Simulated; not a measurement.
# Atoms in Ba₂YOsO₆

Ba₂YOsO₆, cubic, space group Fm3̄m (No. 225), a = 8.426 Å. This is the relaxed structure, by PBE.

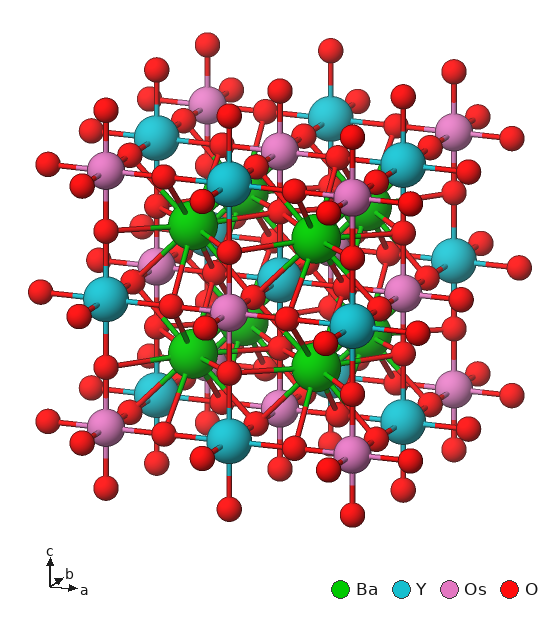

Atoms beyond the cell are drawn where they complete the neighbours of those inside.

**How many O atoms surround each Ba, and how are they arranged?** Twelve O, at the corners of a cuboctahedron, 2.98 Å away.

**How many O atoms surround each Y, and how are they arranged?** Six O, at the corners of a regular octahedron, 2.23 Å away.

**How many O atoms surround each Os, and how are they arranged?** Six O, at the corners of a regular octahedron, 1.98 Å away.

**And seen from O: to which atoms is it bound?** To four Ba, one Os and one Y.

The run (cell relaxation, PBE, spin-polarised, Ba2YOsO6, 10 atoms, k-mesh 6×6×6, cutoff 420 eV) took 24 s on 8 threads of Arm Neoverse V2, shared host.
